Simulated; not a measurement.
## CaS (Oldhamite): optical spectrum from first principles

Wanted: where CaS (Oldhamite) starts to absorb, how strongly, and its refractive index. The cell comes from an older database entry, whose edges can differ from later determinations, mostly by under a per cent.

Method: DFT, PBE, plane-wave PAW, default files, scalar-relativistic, independent-particle optical response without local fields.

The database entry behind the starting cell differs from later determinations by our own check (0.1 to 0.3 % short, probably kX units), so it need not match the best structure at ambient conditions.

## Step 1: Set-up

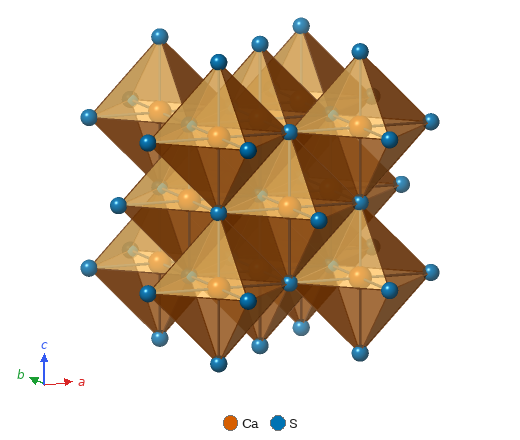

The starting structure, seen slightly off an axis (calcium orange, sulfur blue). This picture shows the conventional cell, with its axes. Some periodic images of atoms are drawn too.

## Step 2: Ground state and bands

First the ground state: is it a metal or has it a gap?

This step: DFT, PBE, plane-wave PAW, default files, scalar-relativistic, ground state.

Contents of input.yaml:

```yaml
crystal:
  lattice:
    - [0.0, 2.843, 2.843]
    - [2.843, 0.0, 2.843]
    - [2.843, 2.843, 0.0]
  atoms:
    - { symbol: Ca, position: [0.0, 0.0, 0.0] }
    - { symbol: S, position: [0.5, 0.5, 0.5] }
kpoints:
  mp_grid: { grid: [7, 7, 7] }
  band_path:
    path:
      - [[0.0, 0.0, 0.0], [0.5, 0.0, 0.5], [0.5, 0.25, 0.75], [0.375, 0.375, 0.75], [0.0, 0.0, 0.0], [0.5, 0.5, 0.5], [0.625, 0.25, 0.625], [0.5, 0.25, 0.75], [0.5, 0.5, 0.5], [0.375, 0.375, 0.75]]
      - [[0.625, 0.25, 0.625], [0.5, 0.0, 0.5]]
    npoints: 6
scf:
  occupations: { method: fermi_dirac, width: 0.05 }
  n_extra_bands: 6
hamiltonian:
  xc: pbe
  pseudopotentials: { kind: paw }
output:
  forces: true
  stress: true
  populations: true
  write_bands: true
  write_density: true
  write_potential: true
  elf: true
  volumetric_format: npy
```

Started as:

```console
dft run input.yaml --threads 4 --pin off --max-ram 8192MiB --backend cpu --events-out ev --progress --plain --runs-dir out
```

Numbers of over 12 decimals in the logs are rounded to 6 here.

Log:

```text
scf.n_extra_bands = 6 over 8 filled bands (N_el = 16.0): the run solves 14 bands
Engine: dft, aarch64-unknown-linux-gnu
Pseudopotentials: kind: paw
Pseudopotential: Ca, paw, valence charge 10, recommended cutoff 420 eV (normal), Ca.paw
Pseudopotential: S, paw, valence charge 6, recommended cutoff 420 eV (normal), S.paw
Functional definition: PBE
  parameter kappa = 0.804
  parameter beta = 0.066725
  exchange = pbe_x(kappa = kappa, mu = beta*pi^2/3)
  correlation = pbe_c(beta = beta)
Crystal: 2 atoms, lattice volume = 45.958 Å³
Basis set: ecut = 420 eV, 893 PW (Γ), exchange–correlation on 54×54×54 points (8 copies of the dense FFT grid, shifted against one another)
Bands: 14, of which v1, the nominal top of the filled ones, is band 8 counted from 1 (7 counted from 0)
Symmetry: 48 space group operations
Space group: Fm-3m (ITA 225), of the structure as read, at distance tolerance 3.6e-5 Å
k-points: 20 of 343
Non-local potential: Ca, projectors of the file, l = 0: 3, l = 1: 2, l = 2: 2
Non-local potential: S, projectors of the file, l = 0: 2, l = 1: 2, l = 2: 2
PAW form: soft (Blöchl's): semilocal exchange-correlation on the pseudo side does not see the compensation charge
PAW one-centre angular grid: Ca, 110 points (default); XC on 64 Gauss nodes
PAW one-centre angular grid: S, 110 points (default); XC on 64 Gauss nodes
Initial density: superposition of atomic densities (neutral atoms: chi_scale 0, normalization atom), corrected by the library's trained network
Initial wavefunctions: pseudopotential atomic-orbital guess
Functional: x = pbe(κ = 0.804, μ = 0.219515), c = pbe(β = 0.066725)
SCF iter   1: F=—  HF=-2723.260420 eV  |F-HF|=—  |Δ(HF+E_count)|=         —  Δρ=3.57e-4  dr2=4.09e-5  ethr=1.77e-3  ⟨swp⟩=7.8  Hψ=1936  notcnv=0  defer=2
preconditioner: auto → none  [insulator: Δε(μ)=2.412 eV  Ē_g=16.912 eV  σ=0.050 eV  W_gap=1.00  n_scr=14 (ndim 8)  ℏωp=20.5 eV  f_vac=0.000  D(μ)=0.00/eV (n_scr^D=0)  ε∞_Penn≈2.5]
SCF iter   2: F=—  HF=-2723.260441 eV  |F-HF|=—  |Δ(HF+E_count)|=   2.07e-5  Δρ=3.87e-4  dr2=1.18e-4  ethr=2.55e-7  ⟨swp⟩=3.0  Hψ=650  notcnv=0  defer=7
SCF iter   3: F=—  HF=-2723.260420 eV  |F-HF|=—  |Δ(HF+E_count)|=   2.10e-5  Δρ=1.65e-4  dr2=1.62e-5  ethr=2.55e-7  ⟨swp⟩=2.3  Hψ=352  notcnv=0  defer=7
SCF iter   4: F=—  HF=-2723.260436 eV  |F-HF|=—  |Δ(HF+E_count)|=   1.54e-5  Δρ=4.02e-5  dr2=8.20e-7  ethr=1.02e-7  ⟨swp⟩=2.0  Hψ=390  notcnv=0  defer=7
SCF iter   5: F=—  HF=-2723.260436 eV  |F-HF|=—  |Δ(HF+E_count)|=   5.58e-7  Δρ=2.66e-5  dr2=6.00e-7  ethr=5.13e-9  ⟨swp⟩=2.0  Hψ=403  notcnv=0  defer=7
SCF iter   6: F=—  HF=-2723.260436 eV  |F-HF|=—  |Δ(HF+E_count)|=   1.56e-7  Δρ=1.16e-5  dr2=1.17e-7  ethr=3.75e-9  ⟨swp⟩=2.0  Hψ=295  notcnv=0  defer=7
SCF iter   7: F=-2723.260436 eV  HF=-2723.260436 eV  |F-HF|=4.68e-9  |Δ(HF+E_count)|=   3.89e-8  Δρ=2.48e-6  dr2=5.38e-9  ethr=6.25e-10  ⟨swp⟩=10.9  Hψ=1627  notcnv=0
SCF 1 converged in 7 iterations: F = -2723.260436 eV  dr2 = 5.38e-9
  greatest PAW one-centre occupation: 0.995 electrons in one spin orbital (limit 2), on the Ca atom at site 0 (counted from 0), in its partial waves of l = 0
NSCF: frozen V_eff on 62 k-points
SCF converged after 7 iterations
Free energy (F): -2723.260436 eV
Harris-Foulkes:  -2723.260436 eV  (|F-HF|=4.68e-9)
Internal energy: -2723.260436 eV  (E = F + TS)
E sigma→0 (E₀):  -2723.260436 eV
Fermi energy:    7.210772 eV
--- Per-component energies (eV) ---
  E_band       = -133.792748
  E_kinetic    = 386.705060
  E_local      = -821.692460  (includes V_loc(G=0)·N_el)
  E_nonlocal   = 91.688848
  E_hartree    = 269.948764
  E_xc         = -236.099704
  E_vxc        = -260.926534  (∫ρ·V_xc dr)
  E_paw        = -1458.676848  (= ΣΔE_a)
  E_vpaw       = -69.466071  (= ΣTr[D̂ρ^β])
  E_aug_tail   = -0.000004  (compensation charges beyond the density's cutoff)
  E_ewald      = -955.134092
  E_smearing   = -0.000000  (= −TS)
  E_closure    = 0.000000  (closes the sum)
  Σ components = -2723.260436   (vs F -2723.260436, Δ=0.00e0)
--- Forces (eV/Å), atoms counted from 1 ---
  atom   1  Ca    -0.00000000     0.00000000     0.00000000
  atom   2  S      0.00000000    -0.00000000     0.00000000
  max |Σ_I F_I| component: 8.74e-30 eV/Å
--- Stress (GPa, compression-positive) ---
        0.796871      -0.000000       0.000000
        0.000000       0.796871       0.000000
        0.000000      -0.000000       0.796871
  P = ⅓ Tr σ = 0.7969 GPa (7.969 kbar)
--- Band table (eV; the first three rows and the last of 20) ---
  k-point 0: bands = [... 4 lower, -5.3172, 6.0181, 6.0181, 6.0181, 10.1814, 10.1814, 10.1814, 10.2022, ... 2 higher]
  k-point 1: bands = [... 4 lower, -5.1773, 5.1957, 5.7330, 5.7330, 10.1849, 10.4751, 10.4751, 11.1618, ... 2 higher]
  k-point 2: bands = [... 4 lower, -4.8424, 3.8821, 5.2271, 5.2271, 10.3965, 11.2043, 11.2043, 12.5425, ... 2 higher]
  k-point 19: bands = [... 4 lower, -4.5684, 4.0559, 4.1335, 4.7290, 10.4250, 11.3768, 12.2120, 12.5516, ... 2 higher]
--- Löwdin populations: 2 sites ---
  site symbol       q [e]
     0     Ca      8.4336
     1      S      7.2913
  spilling = 0.017189 (of n_electrons = 16.000000)
```

The job ended after 0.55 s (4 threads of Arm Neoverse V2, shared host; peak memory 0.29 GiB; 1.7 s of CPU time).

Reading the cycles: dr2 is the Hartree energy of the density residual (eV), the measure of convergence; HF is the Harris–Foulkes estimate of the energy, which meets the free energy F at convergence.

Read-outs, printed or worked out from the files:

- free energy: -2723.2604 eV
- Fermi energy: 7.211 eV
- gap by band count: 2.418 eV
- electrons: 16
- symmetry operations: 48
- pressure: 0.7969 GPa
- gap on the k-mesh: 2.418 eV
- volume: 45.96 Å³
- gap on the path: 2.351 eV
- least direct gap on the path: 3.161 eV

There is a gap, 2.35 eV on the path, so no carriers' term is needed. The cell is left with a pressure of 0.8 GPa, as it stands unrelaxed at this level.

The electronic bands at the labelled points (eV, zero at the Fermi level; v1 is the highest filled band, c1 the lowest empty one):

| point | v4 | v3 | v2 | v1 | c1 | c2 | c3 | c4 |
| --- | --- | --- | --- | --- | --- | --- | --- | --- |
| Γ | -12.53 | -1.19 | -1.19 | -1.19 | 2.97 | 2.97 | 2.97 | 2.99 |
| X | -11.90 | -3.48 | -2.00 | -2.00 | 1.16 | 4.41 | 4.85 | 5.60 |
| W | -11.78 | -2.98 | -2.98 | -2.75 | 3.64 | 3.64 | 4.81 | 5.25 |
| K | -11.80 | -3.24 | -3.07 | -2.22 | 2.49 | 5.12 | 5.24 | 5.25 |
| Γ | -12.53 | -1.19 | -1.19 | -1.19 | 2.97 | 2.97 | 2.97 | 2.99 |
| L | -11.71 | -4.30 | -2.35 | -2.35 | 4.03 | 4.88 | 5.02 | 5.02 |
| U | -11.80 | -3.24 | -3.07 | -2.22 | 2.49 | 5.12 | 5.24 | 5.25 |
| W | -11.78 | -2.98 | -2.98 | -2.75 | 3.64 | 3.64 | 4.81 | 5.25 |
| L | -11.71 | -4.30 | -2.35 | -2.35 | 4.03 | 4.88 | 5.02 | 5.02 |
| K | -11.80 | -3.24 | -3.07 | -2.22 | 2.49 | 5.12 | 5.24 | 5.25 |
| jump to U | -11.80 | -3.24 | -3.07 | -2.22 | 2.49 | 5.12 | 5.24 | 5.25 |
| X | -11.90 | -3.48 | -2.00 | -2.00 | 1.16 | 4.41 | 4.85 | 5.60 |

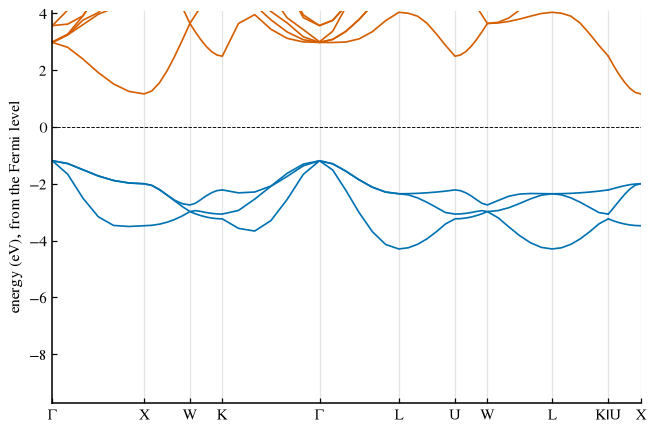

Electronic bands along the path; lines of filled and empty bands in two colours.

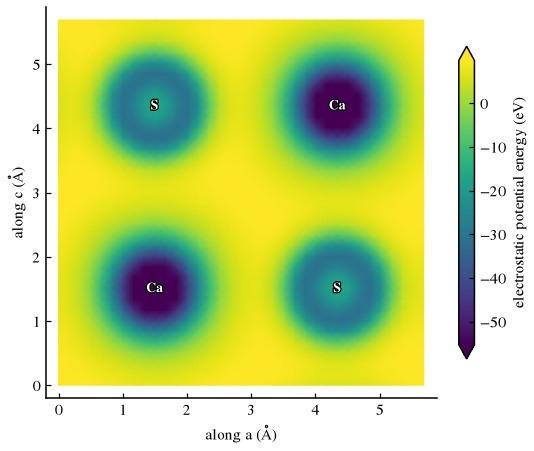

Electrostatic potential energy in the ac plane of the conventional cell at fractional y = 0.000, with atoms of Ca and S within 0.2 Å of it. With pseudopotentials it is smooth inside the atoms' cores, unlike the true potential. The map starts off the cell's origin, so that atoms lie inside it.

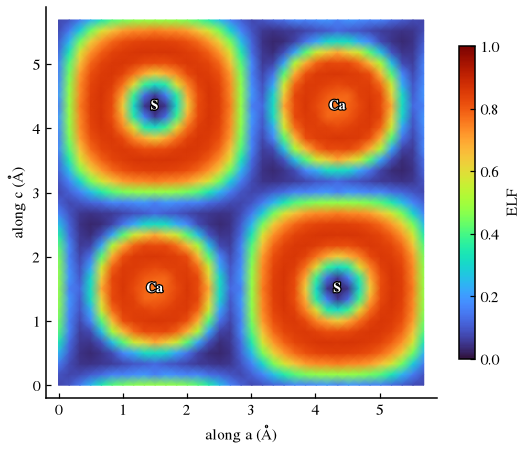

ELF in the ac plane of the conventional cell at fractional y = 0.000, with atoms of Ca and S within 0.2 Å of it. It is the smooth field of the valence electrons, not physical close to the nuclei. The map starts off the cell's origin, so that atoms lie inside it.

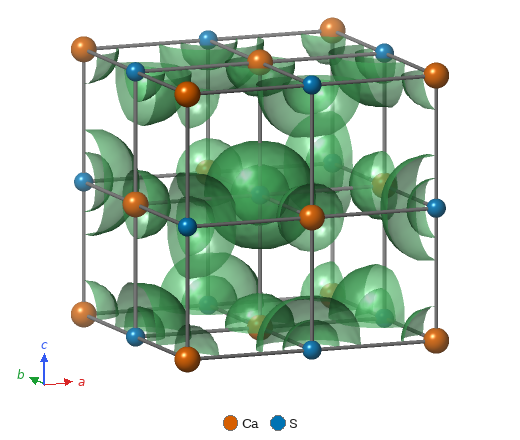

Surface of ELF = 0.79.

## Step 3: Spectrum

With the density converged, the vertical transitions are summed over the zone.

This step: DFT, PBE, plane-wave PAW, default files, scalar-relativistic, independent-particle optical response without local fields.

input.yaml, the sections that differ from step 2:

```yaml
kpoints:
  mp_grid: { grid: [7, 7, 7] }
scf:
  occupations: { method: fixed }
output:
  optics:
    e_range: [0, 20]
    de: 0.05
    sigma: 0.1
    nscf_kmesh: { grid: [8, 8, 8] }
    bands: { spectra_wanted_up_to: 20 }
# crystal, hamiltonian: as in step 2
```

Log:

```text
[...]
Crystal: 2 atoms, lattice volume = 45.958 Å³
Basis set: ecut = 420 eV, 893 PW (Γ)
Bands: 12, of which v1, the nominal top of the filled ones, is band 8 counted from 1 (7 counted from 0)
Symmetry: 48 space group operations
[...]
k-points: 20 of 343
[...]
SCF iter   1: F=—  HF=-2723.260601 eV  |F-HF|=—  |Δ(HF+E_count)|=         —  Δρ=3.55e-4  dr2=3.37e-5  ethr=1.77e-3  ⟨swp⟩=4.5  Hψ=1352  notcnv=0  defer=10
[...]
SCF iter   9: F=-2723.260443 eV  HF=-2723.260443 eV  |F-HF|=1.00e-11  |Δ(HF+E_count)|=  3.73e-11  Δρ=1.09e-7  dr2=9.71e-12  ethr=1.00e-12  ⟨swp⟩=3.1  Hψ=1083  notcnv=0
SCF 1 converged in 9 iterations: F = -2723.260443 eV  dr2 = 9.71e-12
[...]
NSCF: frozen V_eff on 29 k-points
output.optics: what the bands over the 30 summed would add to eps1, eps2 and the energy-loss function is held between a lower and an upper bound (7 Lanczos steps). eps1, eps2 and their loss function (loss_summed_bands) are given on every row as the summed bands alone make them. Along an axis, on a row where the two bounds hold the loss function to about 1 % of the greater of itself and 0.5 % of |1/eps|, its cell (loss_completed) is given, with the completed eps1 and eps2 that it is formed of (a cell that is left empty reads nan in the table and null in the record). The two bounds hold it so along every axis on all 401 rows up to 20.000 eV. [rest of the remark cut]
SCF converged after 9 iterations
Free energy (F): -2723.260443 eV
[...]
Internal energy: -2723.260443 eV  (E = F + TS)
E sigma→0 (E₀):  -2723.260443 eV
Fermi energy:    6.018164 eV
[...]
--- Band table (eV; the first three rows and the last of 20) ---
  k-point 0: bands = [... 4 lower, -5.3171, 6.0182, 6.0182, 6.0182, 10.1814, 10.1814, 10.1814, 10.2022]
  k-point 1: bands = [... 4 lower, -5.1772, 5.1958, 5.7331, 5.7331, 10.1849, 10.4750, 10.4750, 11.1618]
  k-point 2: bands = [... 4 lower, -4.8423, 3.8822, 5.2272, 5.2272, 10.3965, 11.2043, 11.2043, 12.5424]
  k-point 19: bands = [... 4 lower, -4.5684, 4.0559, 4.1335, 4.7291, 10.4250, 11.3767, 12.2119, 12.5515]
```

Wall time 3.3 s (4 threads); peak memory 0.57 GiB; 11 s of CPU time.

This step gave:

| Quantity | Value |
| --- | --- |
| electronic dielectric constant ε∞, mean over x, y and z (by symmetry where fewer were run) | 5.460 |
| absorption onset, first axis (α over 10⁴ cm⁻¹, or the direct gap if that lies higher) | 3.161 eV |
| main peak of Im epsilon, first axis | 6.243 eV |
| centre of weight of the strongest loss peak in the window | 17.28 eV |
| photocurrent from vertical transitions in a film 500 nm thick on a perfect mirror (two passes), AM1.5G, no front reflection, all carriers collected | 1.161 mA/cm² |
| least direct gap on the mesh | 3.161 eV |
| bands summed | 30 |
| spectra valid up to | 26.14 eV |
| program's estimate of the k-sum error in Im epsilon | 0.12 % |
| electrons in the f-sum | 12.11 |

The Im ε, any direction has structure finer than the step of the table below, so its rows give means over 1 eV, whole bins alone (the curve runs from 0 to 20 eV). Peaks (eV: height): 6.2: 8.26, 11.3: 2.45.

Im ε, any direction against photon energy; means over each step:

| photon energy (eV) | Im ε, any direction |
| --- | --- |
| 2 | 0 |
| 3 | 0.703 |
| 4 | 4.46 |
| 5 | 6.41 |
| 6 | 7.55 |
| 7 | 7.02 |
| 8 | 5.68 |
| 9 | 3.01 |
| 10 | 1.46 |
| 11 | 1.87 |
| 12 | 2.19 |
| 13 | 1.03 |
| 14 | 0.907 |
| 15 | 0.560 |
| 16 | 0.472 |
| 17 | 0.434 |
| 18 | 0.164 |
| 19 | 0.156 |

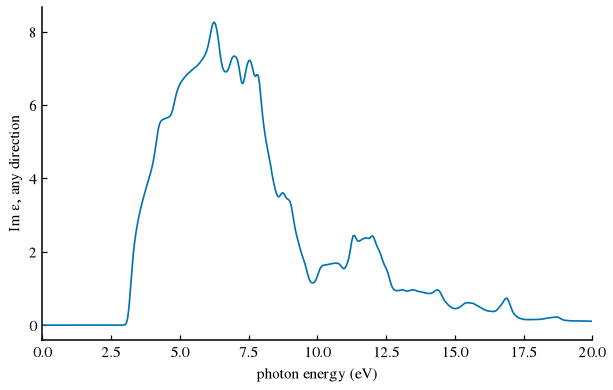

Im ε, any direction against photon energy.

Re ε, any direction against photon energy:

| photon energy (eV) | Re ε, any direction |
| --- | --- |
| 0 | 5.46 |
| 2 | 6.14 |
| 4 | 8.38 |
| 6 | 4.01 |
| 8 | -2.35 |
| 10 | -0.276 |
| 12 | -0.551 |
| 14 | -0.220 |
| 16 | 0.0459 |
| 18 | 0.411 |
| 20 | 0.719 |

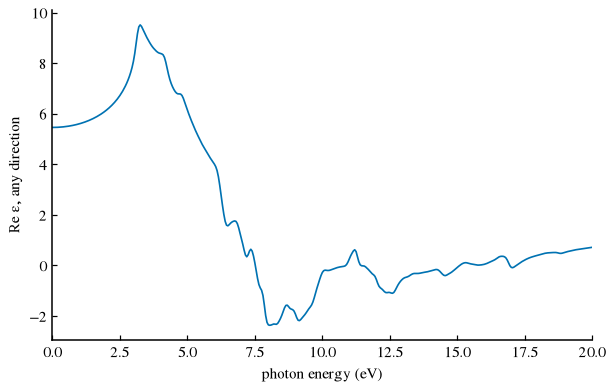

Re ε, any direction against photon energy.

Values under 1 per cm are given as 1. Absorption coefficient, any direction against photon energy:

| photon energy (eV) | absorption coefficient, any direction (1/cm) |
| --- | --- |
| 0.00 | 1 |
| 1.00 | 1 |
| 2.00 | 1 |
| 3.00 | 461 |
| 4.00 | 3.0e5 |
| 5.00 | 6.0e5 |
| 6.00 | 9.2e5 |
| 7.00 | 1.3e6 |
| 8.00 | 1.7e6 |
| 9.00 | 1.6e6 |
| 10.00 | 9.2e5 |
| 11.00 | 9.0e5 |
| 12.00 | 1.5e6 |
| 13.00 | 1.2e6 |
| 14.00 | 1.1e6 |
| 15.00 | 7.9e5 |
| 16.00 | 7.3e5 |
| 17.00 | 9.8e5 |
| 18.00 | 2.2e5 |
| 19.00 | 1.8e5 |
| 20.00 | 1.3e5 |

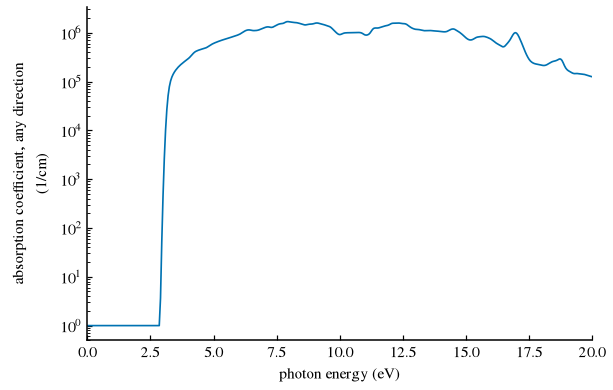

Absorption coefficient, any direction, plotted against photon energy.

The loss function −Im 1/ε at q → 0, any direction has structure finer than the step of the table below, so its rows give means over 1 eV, whole bins alone (the curve runs from 0 to 20 eV). Peaks (eV: height): 15.1: 2.20, 16.1: 2.35, 17.2: 4.05.

The loss function −Im 1/ε at q → 0, any direction by energy loss; means over each step:

| energy loss (eV) | loss function −Im 1/ε at q → 0, any direction |
| --- | --- |
| 2 | 0 |
| 3 | 0.00773 |
| 4 | 0.0507 |
| 5 | 0.0817 |
| 6 | 0.106 |
| 7 | 0.139 |
| 8 | 0.159 |
| 9 | 0.236 |
| 10 | 0.556 |
| 11 | 0.537 |
| 12 | 0.411 |
| 13 | 0.743 |
| 14 | 1.02 |
| 15 | 1.67 |
| 16 | 1.98 |
| 17 | 2.23 |
| 18 | 0.970 |
| 19 | 0.501 |

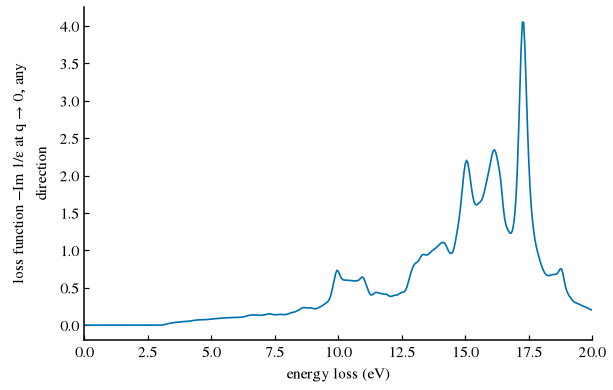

Loss function −Im 1/ε at q → 0, any direction, plotted against energy loss.

Table of refractive index n and extinction k by photon energy:

| photon energy (eV) | n | k |
| --- | --- | --- |
| 0 | 2.34 | 0 |
| 2 | 2.48 | 0 |
| 4 | 2.99 | 0.729 |
| 6 | 2.51 | 1.51 |
| 8 | 1.39 | 2.07 |
| 10 | 0.736 | 0.904 |
| 12 | 0.986 | 1.23 |
| 14 | 0.581 | 0.746 |
| 16 | 0.501 | 0.452 |
| 18 | 0.652 | 0.118 |
| 20 | 0.850 | 0.0619 |

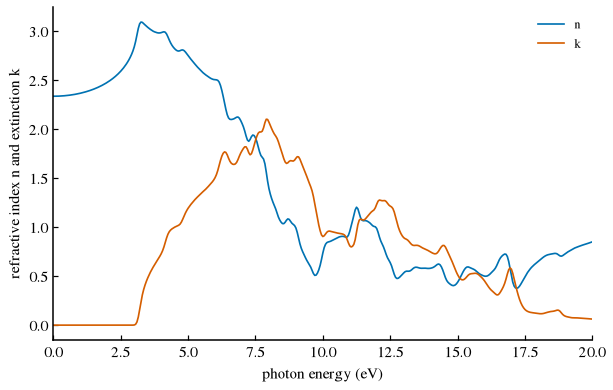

Refractive index n and extinction k, plotted against photon energy.

Optical constants at common wavelengths, from n + ik = √ε:

| wavelength (nm) | n | k | R (%) | 1/α |
| --- | --- | --- | --- | --- |
| 1064 | 2.38 | 0.000 | 16.7 | over 1 mm |
| 800 | 2.42 | 0.000 | 17.2 | over 1 mm |
| 633 | 2.47 | 0.000 | 18.0 | over 1 mm |
| 532 | 2.55 | 0.000 | 19.0 | over 1 mm |
| 450 | 2.69 | 0.000 | 20.9 | over 1 mm |
| 365 | 3.07 | 0.406 | 26.5 | 72 nm |
| 248 | 2.75 | 1.193 | 29.0 | 17 nm |

Rows near the edge hang on the gap, which this functional as a rule makes too small, and phonon-assisted absorption is left out.

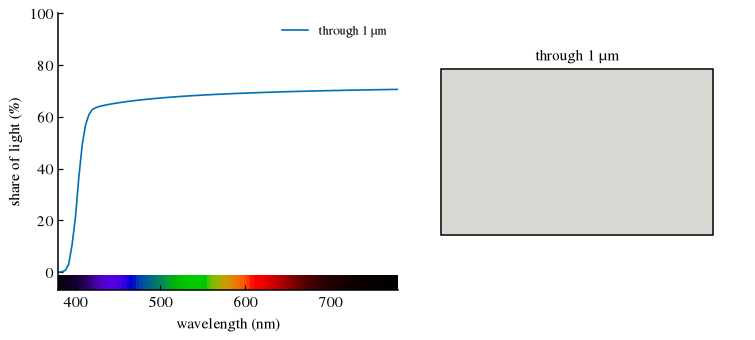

Light through 1 µm across the visible range, with the colour that it makes of daylight (sRGB).

Through 1 µm of it, D65 light comes out colourless, dimmed by reflection (x = 0.318, y = 0.335; 68 % transmitted).

The f-sum over the summed bands holds 12.1 of the cell's 16 electrons outside the frozen cores, 8 of which lie in bands more than 12 eV below the Fermi level, whose transitions come at higher energies. Up to 20 eV the strength has a mean oscillator energy of 7.1 eV, close to the main peak.

(Continued in part 2 of 2.)

[Logs are printed without paths, hosts, clocks, repeated set-up lines and the standing remarks that a program may print on its own settings, such as how far it seeks lower states.]

[Hosts, paths, dates, database ids (printed as entryN), source tags and the programs' standing remarks are cut or masked in the printed files.]
